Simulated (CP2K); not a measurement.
**C2H2Cl2 (cis-1,2-Dichloroethene) at PBE/DZVP-MOLOPT-SR-GTH (core potential)**

Aim: the vertical singlet–triplet gap of C2H2Cl2 (cis-1,2-Dichloroethene) at PBE/DZVP-MOLOPT-SR-GTH (core potential), from 2 runs. 

The calculation is run with CP2K 2026.2.

**Measured values to compare with.**

NIST CCCBDB quotes, for the gas: dipole moment 1.9 D.

The results are compared with them further down.

### 1 The system as given

C2H2Cl2: 6 atoms, total charge 0, spin state singlet. SMILES: `Cl/C=C\Cl`. The coordinates come from a PBE0-D4/def2-TZVP relaxation.

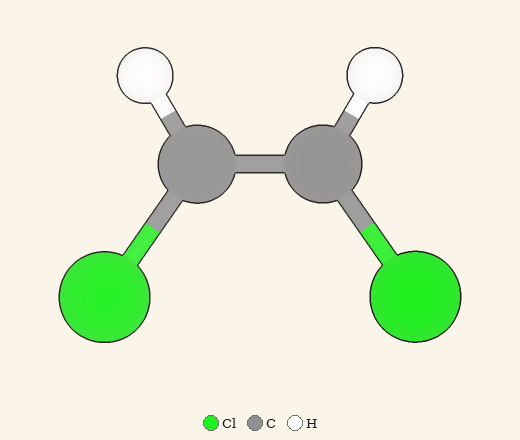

Viewed from a chosen angle; chlorine green, carbon grey, hydrogen white.

### 2 The energy at PBE/DZVP-MOLOPT-SR-GTH (core potential)

molecule.xyz reads:

```xyz
6

Cl     0.715370    -1.874620    -0.448160
C      0.641760    -0.223420    -0.028920
C     -0.475600     0.475660     0.100770
Cl    -2.046720    -0.146510    -0.127570
H      1.602850     0.246110     0.133560
H     -0.437660     1.522780     0.370320
```

qs.inp reads:

```
&GLOBAL
    PROJECT qs
    RUN_TYPE ENERGY
    PRINT_LEVEL MEDIUM
&END GLOBAL
&FORCE_EVAL
    METHOD Quickstep
    &DFT
        BASIS_SET_FILE_NAME BASIS_MOLOPT
        POTENTIAL_FILE_NAME GTH_POTENTIALS
        &QS
            METHOD GPW
            EPS_DEFAULT 1.0E-10
        &END QS
        &MGRID
            CUTOFF 400
            REL_CUTOFF 50
            NGRIDS 4
        &END MGRID
        # cluster boundary conditions
        &POISSON
            PERIODIC NONE
            POISSON_SOLVER MULTIPOLE
        &END POISSON
        &SCF
            SCF_GUESS ATOMIC
            EPS_SCF 1.0E-06
            MAX_SCF 30
            &OT
                MINIMIZER DIIS
                PRECONDITIONER FULL_ALL
            &END OT
            &OUTER_SCF
                EPS_SCF 1.0E-06
                MAX_SCF 10
            &END OUTER_SCF
        &END SCF
        &XC
            &XC_FUNCTIONAL PBE
            &END XC_FUNCTIONAL
        &END XC
        &PRINT
            &MOMENTS
                PERIODIC F
                REFERENCE COM
                MAX_MOMENT 1
            &END MOMENTS
            &MO_CUBES
                NLUMO 5
                NHOMO -1
                WRITE_CUBE F
            &END MO_CUBES
            &HIRSHFELD OFF
            &END HIRSHFELD
        &END PRINT
    &END DFT
    &SUBSYS
        &CELL
            ABC 10.6 10.4 7.8
            PERIODIC NONE
        &END CELL
        &TOPOLOGY
            COORD_FILE_NAME molecule.xyz
            COORD_FILE_FORMAT XYZ
            &CENTER_COORDINATES
            &END CENTER_COORDINATES
        &END TOPOLOGY
        &KIND Cl
            BASIS_SET DZVP-MOLOPT-SR-GTH-q7
            POTENTIAL GTH-PBE-q7
        &END KIND
        &KIND C
            BASIS_SET DZVP-MOLOPT-SR-GTH-q4
            POTENTIAL GTH-PBE-q4
        &END KIND
        &KIND H
            BASIS_SET DZVP-MOLOPT-SR-GTH-q1
            POTENTIAL GTH-PBE-q1
        &END KIND
    &END SUBSYS
&END FORCE_EVAL
```

Command:

```bash
$ OMP_NUM_THREADS=1 cp2k.psmp -i qs.inp -o qs.out
```

Log:

```text
CP2K| version string:                                       CP2K version 2026.2
[...]
 GLOBAL| Method name                                                        CP2K
[...]
 GLOBAL| Run type                                                         ENERGY
[...]
 DFT| Spin restricted Kohn-Sham (RKS) calculation                            RKS
 DFT| Multiplicity                                                             1
[...]
 DFT| Charge                                                                   0
[...]
 FUNCTIONAL| PBE:
 QS| Method:                                                                 GPW
[...]
 QS| Density cutoff [a.u.]:                                                200.0
[...]
 QS| Relative density cutoff [a.u.]:                                        25.0
[...]
                             - Atoms:                                          6
[...]
                             - Spherical basis functions:                     62
[...]
 Number of electrons:                                                         24
[...]
     1 OT DIIS     0.15E+00    1.1     0.18797542       -40.6439840517 -4.06E+01
[...]
    23 OT DIIS     0.15E+00    1.0     0.00000066       -42.4980489447 -3.44E-11
  *** SCF run converged in    23 steps ***
[...]
  Overlap energy of the core charge distribution:               0.00000189365641
  Self energy of the core charge distribution:                -96.91849936600106
  Core Hamiltonian energy:                                     24.82991659838128
  Hartree energy:                                              39.58542100153316
  Exchange-correlation energy:                                 -9.99488907230881
  Total energy:                                               -42.49804894473900
[...]
                     Mulliken Population Analysis
 #  Atom  Element  Kind  Atomic population                           Net charge
       1     Cl       1          6.984339                              0.015661
       2     C        2          4.093509                             -0.093509
       3     C        2          4.093375                             -0.093375
       4     Cl       1          6.983893                              0.016107
       5     H        3          0.922475                              0.077525
       6     H        3          0.922410                              0.077590
 # Total charge                             24.000000                 -0.000000
[...]
  Dipole moment [Debye]
    X=  0.7926517E+00 Y=  0.1210337E+01 Z=  0.3499755E+00  Total=      1.4885216
[...]
 HOMO - LUMO gap [eV] :    4.802467
 ENERGY| Total FORCE_EVAL ( QS ) energy [hartree]            -42.498048944739004
[...]
```

Run time: 26 s. Hardware: 1 thread of Arm Neoverse V1, shared host; peak memory 0.67 GiB.

### 3 The triplet at the same level

calc.inp reads:

```
&GLOBAL
  PROJECT_NAME calc
  RUN_TYPE ENERGY
  PRINT_LEVEL MEDIUM
&END

&FORCE_EVAL
  METHOD QS
  &DFT
    BASIS_SET_FILE_NAME BASIS_MOLOPT
    POTENTIAL_FILE_NAME GTH_POTENTIALS
    MULTIPLICITY 3
    UKS T
    # Quickstep
    &QS
      METHOD GPW
      EPS_DEFAULT 1.0E-10
    &END
    # plane-wave cutoff in Ry
    &MGRID
      CUTOFF 400
      REL_CUTOFF 50
      NGRIDS 4
    &END
    &POISSON
      PERIODIC NONE
      POISSON_SOLVER MULTIPOLE
    &END
    &SCF
      SCF_GUESS ATOMIC
      EPS_SCF 1.0E-06
      MAX_SCF 40
      &OT
        MINIMIZER DIIS
        PRECONDITIONER FULL_SINGLE_INVERSE
      &END
      &OUTER_SCF
        EPS_SCF 1.0E-06
        MAX_SCF 10
      &END
    &END
    &XC
      &XC_FUNCTIONAL PBE
      &END
    &END
    &PRINT
      &MOMENTS
        PERIODIC F
        REFERENCE COM
        MAX_MOMENT 1
      &END
      &MO_CUBES
        NLUMO 3
        NHOMO -1
        WRITE_CUBE F
      &END
      &HIRSHFELD OFF
      &END
    &END
  &END
  # structure
  &SUBSYS
    # box in angstrom
    &CELL
      ABC 10.6 10.4 7.8
      PERIODIC NONE
    &END
    &COORD
      Cl     0.715370    -1.874620    -0.448160
      C      0.641760    -0.223420    -0.028920
      C     -0.475600     0.475660     0.100770
      Cl    -2.046720    -0.146510    -0.127570
      H      1.602850     0.246110     0.133560
      H     -0.437660     1.522780     0.370320
    &END
    &TOPOLOGY
      &CENTER_COORDINATES
      &END
    &END
    &KIND Cl
      BASIS_SET DZVP-MOLOPT-SR-GTH-q7
      POTENTIAL GTH-PBE-q7
    &END
    &KIND C
      BASIS_SET DZVP-MOLOPT-SR-GTH-q4
      POTENTIAL GTH-PBE-q4
    &END
    &KIND H
      BASIS_SET DZVP-MOLOPT-SR-GTH-q1
      POTENTIAL GTH-PBE-q1
    &END
  &END
&END
```

Command:

```bash
$ OMP_NUM_THREADS=1 cp2k.psmp -i calc.inp -o calc.out
```

Log:

```text
CP2K| version string:                                       CP2K version 2026.2
[...]
 GLOBAL| Method name                                                        CP2K
[...]
 GLOBAL| Run type                                                         ENERGY
[...]
 DFT| Spin unrestricted (spin-polarized) Kohn-Sham calculation               UKS
 DFT| Multiplicity                                                             3
[...]
 DFT| Charge                                                                   0
[...]
 FUNCTIONAL| PBE:
 QS| Method:                                                                 GPW
[...]
 QS| Density cutoff [a.u.]:                                                200.0
[...]
 QS| Relative density cutoff [a.u.]:                                        25.0
[...]
                             - Atoms:                                          6
[...]
                             - Spherical basis functions:                     62
[...]
 Number of electrons:                                                         13
[...]
     1 OT DIIS     0.80E-01    1.5     0.07759846       -40.6158658241 -4.06E+01
[...]
    19 OT DIIS     0.80E-01    1.9     0.00000078       -42.3550423264 -2.99E-10
  *** SCF run converged in    19 steps ***
[...]
  Overlap energy of the core charge distribution:               0.00000189365641
  Self energy of the core charge distribution:                -96.91849936600106
  Core Hamiltonian energy:                                     25.09317228908790
  Hartree energy:                                              39.51616138968601
  Exchange-correlation energy:                                -10.04587853287370
  Total energy:                                               -42.35504232644443
[...]
                     Mulliken Population Analysis
 #  Atom  Element  Kind  Atomic population (alpha,beta) Net charge  Spin moment
       1     Cl       1         3.568420     3.393442     0.038138     0.174978
       2     C        2         2.475602     1.639080    -0.114682     0.836522
       3     C        2         2.475565     1.639211    -0.114776     0.836354
       4     Cl       1         3.568276     3.392961     0.038763     0.175314
       5     H        3         0.456082     0.467663     0.076255    -0.011581
       6     H        3         0.456055     0.467642     0.076302    -0.011587
 # Total charge and spin       13.000000    11.000000    -0.000000     2.000000
[...]
  Dipole moment [Debye]
    X=  0.5704866E+00 Y=  0.8751802E+00 Z=  0.2528529E+00  Total=      1.0748628
[...]
 HOMO - LUMO gap [eV] :    2.458334
 ENERGY| Total FORCE_EVAL ( QS ) energy [hartree]            -42.355042326444433
[...]
```

It took 1.7 min on 1 thread of Arm Neoverse V1, shared host; peak memory 0.84 GiB.

### 4 Summary of results

Level: PBE/DZVP-MOLOPT-SR-GTH (core potential).

| quantity | value |
| --- | --- |
| singlet: total energy | -42.49805 Eh |
| singlet: dipole moment | 1.49 D |
| singlet: HOMO energy | -6.04 eV |
| singlet: LUMO energy | -1.23 eV |
| singlet: HOMO–LUMO gap | 4.80 eV |
| triplet: total energy | -42.35504 Eh |
| triplet: dipole moment | 1.07 D |
| triplet: HOMO energy (highest over α and β) | -2.11 eV |
| triplet: ⟨S²⟩ | 2.007 |
| vertical energy of the triplet above the singlet | 3.891 eV |

In words: At this shape the triplet lies 3.89 eV (90 kcal/mol) above the singlet. At PBE/DZVP-MOLOPT-SR-GTH: Experiment gives 1.90 D for the dipole moment (NIST CCCBDB), so the computed value is 0.41 D (22 %) too low.
